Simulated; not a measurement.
# InH3+ (doublet): one geometry, many settings at scale of all distances = 0.893

What do other methods and options give for InH3+ (doublet) at this geometry, and how long do they take?

The runs use an electronic-structure code, Gaussian basis; the settings change from run to run.

27 further runs of the same task are left out: 9 for a known fault of the program, 14 that didn't finish, 4 set aside as unsound or not needed.

## 1. The system

The geometry derives from a PBE0/def2-TZVP stationary point (not a proven minimum). All distances are scaled together. No spin-orbit coupling is included. Elements past krypton take def2 core potentials.

4 atoms, charge 1, spin multiplicity 2.

Atoms are counted from 1 here; the program's logs count them from 0.

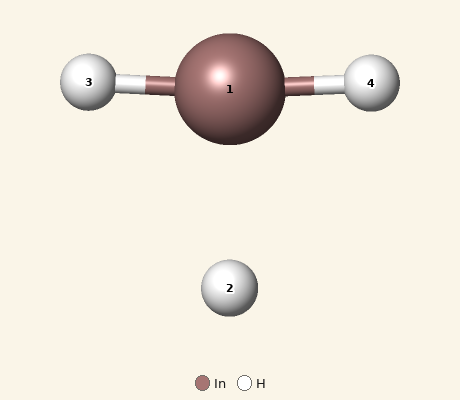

The geometry (indium brown, hydrogen white); atoms are numbered from 1 in the order of the file.

## 2. MP2 on UHF/def2-SVPD

Contents of in.yaml:

```yaml
crystal:
  periodic: [false, false, false]
  atoms:
    - {symbol: In, position_ang: [0.000000, -0.016779, 0.000494]}
    - {symbol: H, position_ang: [0.000000, 2.083413, -0.061112]}
    - {symbol: H, position_ang: [0.000000, -0.128851, -1.485264]}
    - {symbol: H, position_ang: [0.000000, -0.043164, 1.490127]}
basis:
  gaussian: {orbitals: def2-SVPD}
total_charge: 1
magnetization: {spin_polarized: true, initial_magnetization: 1}
correlation: {method: mp2, electrons: outside_noble_gas}
```

Run with:

```console
$ dft run in.yaml --threads 1 --pin off --events-out ev --progress --plain --max-ram 2393MiB
```

Standard output:

```text
Functional definition: HF
  name "HF"
  cite "Fock, Z. Phys. 61, 126 (1930) doi:10.1007/BF01340294"
  parent pbe
  exchange = exact_x
  correlation = 0
663 factors; integrals over basis functions are off by at most 3.1e-4 eV
mean field evaluation 1: about -5184.5650 eV, gradient 7.2e0 eV
mean field evaluation 2: about -5184.5740 eV, gradient 7.2e0 eV
mean field evaluation 4: about -5185.3866 eV, gradient 6.8e-1 eV
mean field evaluation 8: about -5185.3980 eV, gradient 1.5e-3 eV
mean field -5185.39800304 eV, -190.5598618229 hartree, gradient 1.9e-6 eV, S^2 0.753914; 0 other end points of the search recorded, 0 dependent functions left out
9 core orbitals not correlated: weight in the atoms' cores, before any rotation towards them, 0.982 or more for the frozen orbitals, at most 0.013 for the correlated occupied ones
reference -5185.39800304 eV, -190.5598618229 hartree; 3, 2 occupied and 44, 45 virtual orbitals, 663 factors
second order -1.32217872 eV of doubles, -0.00000000 eV of singles
Total energy: -5186.72018176 eV, -190.6084509946 hartree
```

Wall time 2.1 s (1 thread of Intel Xeon at 2.50GHz, shared host).

From the report: ⟨S²⟩ of the determinant 0.754 (pure doublet: 0.75).

## 3. BCCD(T) on UHF/def2-SVP

Edit in.yaml of step 2 so:

```diff
@@ -8,5 +8,6 @@
 basis:
-  gaussian: {orbitals: def2-SVPD}
+  gaussian: {orbitals: def2-SVP}
 total_charge: 1
 magnetization: {spin_polarized: true, initial_magnetization: 1}
-correlation: {method: mp2, electrons: outside_noble_gas}
+correlation: {method: bccd_t, electrons: outside_noble_gas}
+accuracy: high
```

Launched as before.

Standard output, cut to the lines that bear on the results:

```text
Functional definition: HF
  name "HF"
  cite "Fock, Z. Phys. 61, 126 (1930) doi:10.1007/BF01340294"
  parent pbe
[...]
976 factors; integrals over basis functions are off by at most 2.7e-9 eV
[...]
mean field -5185.37461974 eV, -190.5590025024 hartree, gradient 9.7e-9 eV, S^2 0.753756; 0 other end points of the search recorded, 0 dependent functions left out
9 core orbitals not correlated: weight in the atoms' cores, before any rotation towards them, 0.982 or more for the frozen orbitals, at most 0.013 for the correlated occupied ones
reference -5185.37461974 eV, -190.5590025024 hartree; 3, 2 occupied and 29, 30 virtual orbitals, 976 factors
second order -1.27805628 eV of doubles, -0.00000000 eV of singles
cycle   1  -1.56739398 eV  change   -2.9e-1 eV  update   4.2e-2
[...]
cycle  22  -1.69227962 eV  change   1.5e-10 eV  update  3.5e-10
perturbative correction -0.01718314 eV, -0.0006314687 hartree
Total energy: -5187.08408251 eV, -190.6218241002 hartree
```

It took 5.5 s on 1 thread of Intel Xeon at 2.50GHz, shared host.

From the report: ⟨S²⟩ of the determinant 0.754 (pure doublet: 0.75); correlation -1.7095 eV; largest double amplitude 0.05.

## 4. MRCISD+Q(relaxed)(3,5)/def2-SVP

Contents of in.yaml:

```yaml
crystal:
  periodic: [false, false, false]
  atoms:
    - {symbol: In, position_ang: [0.000000, -0.016779, 0.000494]}
    - {symbol: H, position_ang: [0.000000, 2.083413, -0.061112]}
    - {symbol: H, position_ang: [0.000000, -0.128851, -1.485264]}
    - {symbol: H, position_ang: [0.000000, -0.043164, 1.490127]}
basis:
  gaussian: {orbitals: def2-SVP, fitting: {mean_field: def2-universal-jkfit}}
total_charge: 1
magnetization: {spin_polarized: false, initial_magnetization: 1}
correlation: {method: fic_mrcisd_q_relaxed, electrons: outside_noble_gas, active_space: {window: {electrons: 3, orbitals: 5}, states: [{multiplicity: 2, weights: [1, 0.5, 1]}], root: 2}}
scf: {lower_state_search: light}
```

The command is unchanged.

Standard output, cut to the lines that bear on the results:

```text
Functional definition: HF
  name "HF"
  cite "Fock, Z. Phys. 61, 126 (1930) doi:10.1007/BF01340294"
  parent pbe
[...]
272 factors; integrals over basis functions are off by at most 4.8e-1 eV
[...]
mean field -5185.35017009 eV, -190.5581039942 hartree, gradient 1.0e-6 eV, S^2 0.750000; 0 other end points of the search recorded, 0 dependent functions left out
reference -5185.35017009 eV, -190.5581039942 hartree; 12, 11 occupied and 29, 30 virtual orbitals, 272 factors
state -5185.71464372 eV, -190.5714981532 hartree
state -5180.84543175 eV, -190.3925579137 hartree
state -5178.87058349 eV, -190.3199835788 hartree
contracted CI cycle   1: correlation -0.00000000 eV, -0.0000000000 hartree, residual 8.57e0 eV
contracted CI cycle   2: correlation -1.25892736 eV, -0.0462647273 hartree, residual 1.69e0 eV
[...]
contracted CI cycle  13: correlation -1.33538701 eV, -0.0490745676 hartree, residual 5.45e-2 eV
contracted CI cycle  14: correlation -1.33550680 eV, -0.0490789697 hartree, residual 3.37e-2 eV
contracted CI cycle  15: correlation -1.33553673 eV, -0.0490800695 hartree, residual 1.46e-2 eV
contracted CI cycle  16: correlation -1.33554190 eV, -0.0490802596 hartree, residual 8.09e-3 eV
contracted CI cycle  17: correlation -1.33554361 eV, -0.0490803223 hartree, residual 2.89e-3 eV
contracted CI cycle  18: correlation -1.33554381 eV, -0.0490803298 hartree, residual 1.01e-3 eV
state -5178.86875454 eV, -190.3199163662 hartree; corrected -5180.27671136 eV, -190.3716578247 hartree
state -5185.71464372 eV, -190.5714981532 hartree; corrected -5187.08684175 eV, -190.6219255005 hartree
state -5180.84543175 eV, -190.3925579137 hartree; corrected -5183.34595575 eV, -190.4844504757 hartree
state -5178.87058349 eV, -190.3199835788 hartree; corrected -5180.27842825 eV, -190.3717209193 hartree
Total energy: -5180.27842825 eV, -190.3717209193 hartree
```

Wall time 11 s (1 thread of Intel Xeon at 2.50GHz, shared host).

From the report: 28 determinants; active occupations (of the averaged states) 1.52, 1.02, 0.40, 0.04, 0.02.

## 5. CCSD(T) on ROHF/def2-SVP

Contents of in.yaml:

```yaml
crystal:
  periodic: [false, false, false]
  atoms:
    - {symbol: In, position_ang: [0.000000, -0.016779, 0.000494]}
    - {symbol: H, position_ang: [0.000000, 2.083413, -0.061112]}
    - {symbol: H, position_ang: [0.000000, -0.128851, -1.485264]}
    - {symbol: H, position_ang: [0.000000, -0.043164, 1.490127]}
basis:
  gaussian: {orbitals: def2-SVP}
total_charge: 1
magnetization: {spin_polarized: false, initial_magnetization: 1}
correlation: {method: ccsd_t, electrons: outside_noble_gas}
accuracy: high
scf: {lower_state_search: off}
output: {forces: true}
```

Same command.

Standard output, cut to the lines that bear on the results:

```text
Functional definition: HF
  name "HF"
  cite "Fock, Z. Phys. 61, 126 (1930) doi:10.1007/BF01340294"
  parent pbe
[...]
976 factors; integrals over basis functions are off by at most 2.7e-9 eV
[...]
mean field -5185.35117054 eV, -190.5581407603 hartree, gradient 2.1e-8 eV, S^2 0.750000; 0 other end points of the search recorded, 0 dependent functions left out
9 core orbitals not correlated: weight in the atoms' cores, before any rotation towards them, 0.982 or more for the frozen orbitals, at most 0.013 for the correlated occupied ones
reference -5185.35117054 eV, -190.5581407603 hartree; 3, 2 occupied and 29, 30 virtual orbitals, 976 factors
second order -1.28056085 eV of doubles, -0.01181467 eV of singles
cycle   1  -1.58043720 eV  change   -2.9e-1 eV  update   4.3e-2
[...]
cycle  22  -1.71264508 eV  change  -2.1e-10 eV  update  3.6e-10
perturbative correction -0.01702148 eV, -0.0006255277 hartree
[...]
Total energy: -5187.08083710 eV, -190.6217048338 hartree
Atom 0 at     0.000000    -0.016779     0.000494 Å, force    -0.000000    -0.188879     0.002377 eV/Å
Atom 1 at     0.000000     2.083413    -0.061112 Å, force     0.000000     0.626668    -0.018216 eV/Å
Atom 2 at     0.000000    -0.128851    -1.485264 Å, force    -0.000000    -0.343663    -4.323360 eV/Å
Atom 3 at     0.000000    -0.043164     1.490127 Å, force     0.000000    -0.094126     4.339199 eV/Å
Dipole moment:     0.000000     0.165263    -0.004849 e Å
Checks for a lower state left out: starts, cluster_reference, orbital_swaps, neighbouring_geometries, increment
```

Wall time 9 s (1 thread of Intel Xeon at 2.50GHz, shared host).

From the report: correlation -1.7297 eV; T1 0.020; largest double amplitude 0.05.

## 6. HF/def2-SVP

Contents of in.yaml:

```yaml
crystal:
  periodic: [false, false, false]
  atoms:
    - {symbol: In, position_ang: [0.000000, -0.016779, 0.000494]}
    - {symbol: H, position_ang: [0.000000, 2.083413, -0.061112]}
    - {symbol: H, position_ang: [0.000000, -0.128851, -1.485264]}
    - {symbol: H, position_ang: [0.000000, -0.043164, 1.490127]}
basis:
  gaussian: {orbitals: def2-SVP, fitting: {mean_field: def2-universal-jkfit}}
total_charge: 1
magnetization: {spin_polarized: true, initial_magnetization: 1}
hamiltonian: {xc: hf}
scf: {lower_state_search: full}
output: {orbitals: {seedname: orbitals}}
```

Launched as before.

Standard output:

```text
Functional definition: HF
  name "HF"
  cite "Fock, Z. Phys. 61, 126 (1930) doi:10.1007/BF01340294"
  parent pbe
  exchange = exact_x
  correlation = 0
272 factors; integrals over basis functions are off by at most 4.8e-1 eV
mean field evaluation 1: about -5184.5619 eV, gradient 7.2e0 eV
mean field evaluation 2: about -5185.2184 eV, gradient 2.8e0 eV
mean field evaluation 4: about -5185.3726 eV, gradient 2.0e-1 eV
mean field evaluation 8: about -5178.7247 eV, gradient 1.2e1 eV
mean field evaluation 16: about -5180.3765 eV, gradient 4.4e0 eV
mean field -5185.37362605 eV, -190.5589659850 hartree, gradient 1.3e-5 eV, S^2 0.753757; 2 other end points of the search recorded, 0 dependent functions left out
reference -5185.37362605 eV, -190.5589659850 hartree; 12, 11 occupied and 29, 30 virtual orbitals, 272 factors
Total energy: -5185.37362605 eV, -190.5589659850 hartree
```

Wall time 1 s (1 thread of Intel Xeon at 2.50GHz, shared host).

From the report: ⟨S²⟩ of the determinant 0.754 (pure doublet: 0.75).

## 7. CCSD/def2-SVP

Edit in.yaml of step 6 so:

```diff
@@ -11,4 +11,5 @@
 magnetization: {spin_polarized: true, initial_magnetization: 1}
-hamiltonian: {xc: hf}
-scf: {lower_state_search: full}
-output: {orbitals: {seedname: orbitals}}
+hamiltonian: {xc: {name: PBE}}
+correlation: {method: ccsd, electrons: valence}
+accuracy: high
+scf: {lower_state_search: off}
```

Same command.

Standard output, cut to the lines that bear on the results:

```text
Functional definition: PBE
  name "PBE"
  cite "Perdew, Burke & Ernzerhof, Phys. Rev. Lett. 77, 3865 (1996) doi:10.1103/PhysRevLett.77.3865"
  parent pbe
[...]
272 factors; integrals over basis functions are off by at most 4.8e-1 eV
[...]
mean field -5210.86471305 eV, -191.4957461536 hartree, gradient 2.1e-8 eV, S^2 0.752042; 0 other end points of the search recorded, 0 dependent functions left out
4 core orbitals not correlated: weight in the atoms' cores, before any rotation towards them, 1.000 or more for the frozen orbitals, at most 0.000 for the correlated occupied ones
reference -5184.80874820 eV, -190.5382071068 hartree; 8, 7 occupied and 29, 30 virtual orbitals, 272 factors
second order -2.45066507 eV of doubles, -0.40019519 eV of singles
cycle   1  -3.03099237 eV  change   -1.9e-1 eV  update   5.2e-2
[...]
cycle  20  -3.17875450 eV  change   2.3e-11 eV  update  8.1e-10
Total energy: -5187.98750270 eV, -190.6550241802 hartree
Checks for a lower state left out: stability, starts, cluster_reference, orbital_swaps, neighbouring_geometries, increment
```

Wall time 4.8 s (1 thread of Intel Xeon at 2.50GHz, shared host).

From the report: ⟨S²⟩ of the determinant 0.752 (pure doublet: 0.75); correlation -3.1788 eV; T1 0.025; largest double amplitude 0.05. The orbitals are Kohn-Sham ones, so correlation energy and T1 don't compare with those on Hartree-Fock orbitals.

## 8. BCCD(T) on UHF/def2-SVP

Contents of in.yaml:

```yaml
crystal:
  periodic: [false, false, false]
  atoms:
    - {symbol: In, position_ang: [0.000000, -0.016779, 0.000494]}
    - {symbol: H, position_ang: [0.000000, 2.083413, -0.061112]}
    - {symbol: H, position_ang: [0.000000, -0.128851, -1.485264]}
    - {symbol: H, position_ang: [0.000000, -0.043164, 1.490127]}
basis:
  gaussian: {orbitals: def2-SVP}
total_charge: 1
magnetization: {spin_polarized: true, initial_magnetization: 1}
correlation: {method: bccd_t, electrons: outside_noble_gas}
```

Same command.

Standard output, cut to the lines that bear on the results:

```text
Functional definition: HF
  name "HF"
  cite "Fock, Z. Phys. 61, 126 (1930) doi:10.1007/BF01340294"
  parent pbe
[...]
492 factors; integrals over basis functions are off by at most 5.6e-4 eV
[...]
mean field -5185.37453425 eV, -190.5589993605 hartree, gradient 4.6e-6 eV, S^2 0.753756; 0 other end points of the search recorded, 0 dependent functions left out
9 core orbitals not correlated: weight in the atoms' cores, before any rotation towards them, 0.982 or more for the frozen orbitals, at most 0.013 for the correlated occupied ones
reference -5185.37453425 eV, -190.5589993605 hartree; 3, 2 occupied and 29, 30 virtual orbitals, 492 factors
second order -1.27804185 eV of doubles, -0.00000000 eV of singles
cycle   1  -1.56738369 eV  change   -2.9e-1 eV  update   4.2e-2
[...]
cycle  10  -1.69226998 eV  change   -2.5e-6 eV  update   3.0e-6
perturbative correction -0.01718319 eV, -0.0006314705 hartree
Total energy: -5187.08398741 eV, -190.6218206056 hartree
```

Run time: 2.8 s. Hardware: 1 thread of Intel Xeon at 2.50GHz, shared host.

From the report: ⟨S²⟩ of the determinant 0.754 (pure doublet: 0.75); correlation -1.7095 eV; largest double amplitude 0.05.

(Continued in part 2 of 2.)
